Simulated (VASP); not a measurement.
# YVO4 (Wakefieldite-(Y)): what each functional gives, and what it costs, part 2 of 2

Aim: compute the gap of YVO4 (Wakefieldite-(Y)) from the cheapest level upwards and hold each value against experiment. The start is a cell from a database of measured crystal structures.

VASP 6.6.1, plane waves and PAW; the level of theory is named at each step.

So far, least gap on mesh and path (eV): step 2 (bands, level LDA) 2.83; step 4 (bands, level r2SCAN) 3.32; step 5 (bands, level TB-mBJ) 3.85; step 6 (bands, level BLYP) 2.93; step 7 (bands, level SCAN) 3.31.

## (8) Starting orbitals for the hybrid

This step: PBEsol, spin-polarised from a ferromagnetic start; plane waves and PAW (Y_sv, V_sv, O) (VASP 6.6.1).

A hybrid converges badly from random orbitals, so a cheap semilocal run writes a WAVECAR on the same mesh first.

INCAR

```
SYSTEM = YVO4
PREC = Accurate
ENCUT = 520
EDIFF = 1E-05
NELM = 100
ISMEAR = 0
SIGMA = 0.02
LREAL = .FALSE.
ALGO = Normal
GGA = PS
NBANDS = 69
ISPIN = 2
MAGMOM = 0 0 2 2 0 0 0 0 0 0 0 0
LASPH = .TRUE.
LMAXMIX = 4
LORBIT = 11
LWAVE = .TRUE.
LCHARG = .FALSE.
KPAR = 2
NCORE = 4
```

POSCAR

```
YVO4
1.0
   -3.5591500000      3.5591500000      3.1446500000
    3.5591500000     -3.5591500000      3.1446500000
    3.5591500000      3.5591500000     -3.1446500000
Y V O
2 2 8
Direct
    0.7500000000      0.2500000000      0.5000000000
    0.0000000000      0.0000000000      0.0000000000
    0.5000000000      0.5000000000      0.0000000000
    0.2500000000      0.7500000000      0.5000000000
    0.5100000000      0.3258000000      0.1842000000
    0.0758000000      0.3916000000      0.3158000000
    0.1416000000      0.3258000000      0.8158000000
    0.0758000000      0.7600000000      0.6842000000
    0.2400000000      0.9242000000      0.3158000000
    0.6742000000      0.4900000000      0.8158000000
    0.6084000000      0.9242000000      0.6842000000
    0.6742000000      0.8584000000      0.1842000000
```

KPOINTS

```
Automatic mesh
0
Gamma
3 3 3
0 0 0
```

The projector-augmented-wave data sets are Y_sv, V_sv and O (PBE family, release 64).

The run is started by

```
$ mpirun -np 8 vasp_std
```

Elapsed: 96 s, on 8 MPI ranks of AMD EPYC 7571, shared host; peak memory 1.7 GiB.

The gap is read on the k-mesh alone, so it is an upper bound where the band edges lie off the mesh.

A gap read on the k-mesh alone can miss the band edges.

This step gave:

| Item | Value |
| --- | --- |
| electronic cycles | 15 |
| bands | 69 |
| free energy (TOTEN) | -111.5444 eV |
| Fermi energy | 1.371 eV |
| pressure | -0.8598 GPa |
| valence top at k | 0, 0, 0 |
| gap on the k-mesh | 2.891 eV |
| least direct gap on the k-mesh | 2.891 eV |

Force by atom:

| atom | x (eV/Å) | y (eV/Å) | z (eV/Å) | size |
| --- | --- | --- | --- | --- |
| Y1 | 0.000 | 0.000 | 0.000 | 0.000 |
| Y2 | 0.000 | 0.000 | 0.000 | 0.000 |
| V3 | 0.000 | 0.000 | 0.000 | 0.000 |
| V4 | 0.000 | 0.000 | 0.000 | 0.000 |
| O5 | 0.000 | 0.149 | -0.112 | 0.187 |
| O6 | -0.149 | 0.000 | -0.112 | 0.187 |
| O7 | 0.000 | -0.149 | -0.112 | 0.187 |
| O8 | 0.149 | 0.000 | -0.112 | 0.187 |
| O9 | 0.000 | -0.149 | 0.112 | 0.187 |
| O10 | -0.149 | 0.000 | 0.112 | 0.187 |
| O11 | 0.000 | 0.149 | 0.112 | 0.187 |
| O12 | 0.149 | 0.000 | 0.112 | 0.187 |

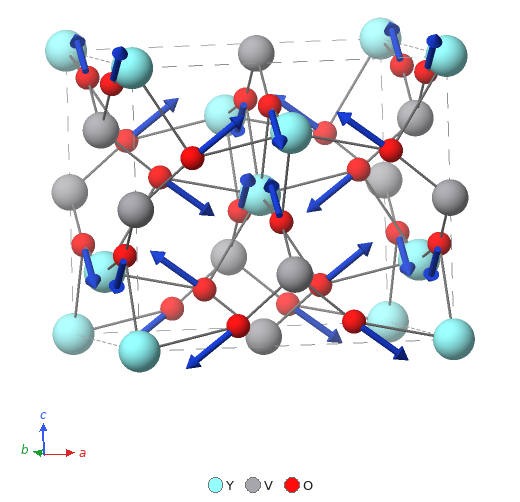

Force as arrows, the longest 0.187 eV/Å. Some periodic images of atoms are drawn too.

## (9) Bands with HSE06

This step: HSE06, spin-polarised from a ferromagnetic start; plane waves and PAW (Y_sv, V_sv, O) (VASP 6.6.1).

HSE06 mixes in a quarter of exact exchange at short range, at far higher cost; in semiconductors this cures much of the gap error, while metals seldom gain.

INCAR

```
SYSTEM = YVO4
PREC = Accurate
ENCUT = 520
EDIFF = 1E-06
NELM = 100
ISMEAR = 0
SIGMA = 0.02
LREAL = .FALSE.
ALGO = Normal
LHFCALC = .TRUE.
AEXX = 0.25
GGA = PE
HFSCREEN = 0.2
LASPH = .TRUE.
NBANDS = 69
ISPIN = 2
MAGMOM = 0 0 2 2 0 0 0 0 0 0 0 0
LMAXMIX = 4
PRECFOCK = Fast
LORBIT = 11
LWAVE = .FALSE.
LCHARG = .FALSE.
KPAR = 2
```

POSCAR is that of step 8.

KPOINTS is that of step 8.

KPOINTS_OPT

```
Line mode
6
Line-mode
Reciprocal
  0.00000000   0.00000000   0.00000000 GAMMA
  0.00000000   0.00000000   0.50000000 X

  0.00000000   0.00000000   0.50000000 X
 -0.50000000   0.50000000   0.50000000 M

 -0.50000000   0.50000000   0.50000000 M
  0.00000000   0.00000000   0.00000000 GAMMA

  0.00000000   0.00000000   0.00000000 GAMMA
  0.44516056   0.44516056  -0.44516056 Z

  0.44516056   0.44516056  -0.44516056 Z
  0.25000000   0.25000000   0.25000000 P

  0.25000000   0.25000000   0.25000000 P
  0.00000000   0.50000000   0.00000000 N

  0.00000000   0.50000000   0.00000000 N
 -0.44516056   0.55483944   0.44516056 Z1

 -0.44516056   0.55483944   0.44516056 Z1
 -0.50000000   0.50000000   0.50000000 M

  0.00000000   0.00000000   0.50000000 X
  0.25000000   0.25000000   0.25000000 P
```

The WAVECAR or CHGCAR of an earlier step is read.

The run is started by

```
$ mpirun -np 8 vasp_std
```

Run time: 84 min. Hardware: 8 MPI ranks.

The run was cut off at its time limit.

More ranks or a longer limit would be the way on.

## (10) The ladder as a table

This step: ladder of functionals on one cell; plane waves and PAW (VASP 6.6.1).

Derived from the runs above.

A gap of 0 means none; cost is the wall time of each run, as given at its step, times its ranks, without the set-up around it; direct gaps are within one spin. Results by level, by row:

| level | gap (eV) | least direct gap (eV) | pressure (GPa) | largest site moment (μB) | cost (core minutes) |
| --- | --- | --- | --- | --- | --- |
| LDA | 2.828 | 2.828 | -4.97 | 0 | 128 |
| PBEsol | 2.891 | 2.891 | -0.97 | 0 | 139 |
| r2SCAN | 3.319 | 3.32 | 0.88 | 0 | 268 |
| TB-mBJ | 3.85 | 3.85 | - | 0 | 166 |
| BLYP | 2.927 | 2.927 | 9.06 | 0 | 104 |
| SCAN | 3.306 | 3.306 | 0 | 0 | 298 |

## (11) Outcome

```
gap, LDA    : 2.83 eV
gap, PBEsol : 2.89 eV
gap, r2SCAN : 3.32 eV
gap, TB-mBJ : 3.85 eV
gap, BLYP   : 2.93 eV
gap, SCAN   : 3.31 eV
```

In words: For YVO4 (Wakefieldite-(Y)) the functional decides between a gap of 2.83 eV (LDA) and 3.85 eV (TB-mBJ), while across these levels the cost spans a factor of 2.9. The cheapest level whose direct gap lies within 0.27 eV of experiment (a bound picked here) is TB-mBJ, at 166 core minutes. The measured gap holds spin-orbit coupling, which only the runs so named include; it raises a p-like valence top, so a match without it is partly luck. All levels use one geometry and one mesh, kept coarse to afford the hybrids, so no gap here is fully converged. Costs come from a shared host. Not obtained: HSE06, because the run hit its time limit. Spin-orbit coupling is left out; it would split some degenerate bands. These are single-particle gaps of a static lattice, without excitons or temperature. Only one magnetic start, ferromagnetic, was tried.

Calculation against experiment:

```
                  quantity  measured              LDA           PBEsol           r2SCAN           TB-mBJ             BLYP             SCAN
band gap (direct gap) (eV)       3.8  2.83 (-0.97 eV)  2.89 (-0.91 eV)  3.32 (-0.48 eV)  3.85 (+0.05 eV)  2.93 (-0.87 eV)  3.31 (-0.49 eV)
```

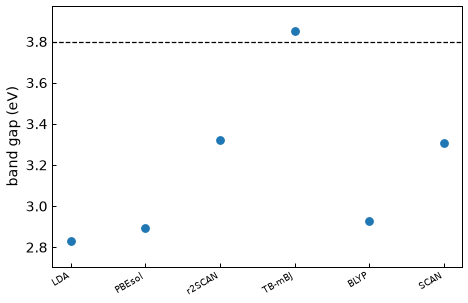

The band gap by level; the dashed line is the measured value.

Measured values from arxiv:1201.5248 (2012).

How well it matches: For the band gap, of the levels listed nearest comes TB-mBJ (+0.05 eV, good agreement) and farthest LDA (-0.97 eV, a clear miss). Local and semilocal functionals usually give gaps below the measured ones. An optical gap can lie under the band gap by the exciton's binding. Zero-point and thermal motion shift the measured gap. No cell relaxation is part of this session.

[Lines on the potential files, build, host, timing and source positions are cut from VASP's logs without a mark.]

[Logs are printed without paths, hosts, clocks, repeated set-up lines and the standing remarks that a program may print on its own settings, such as how far it seeks lower states.]

[Hosts, paths, dates, database ids (printed as entryN), source tags and the programs' standing remarks are cut or masked in the printed files.]

[A measured line is paired with the nearest computed mode of its activity, which favours agreement.]

[In band tables of VASP the shares of atoms and orbitals are scaled to a sum of 1 inside the atoms' spheres.]
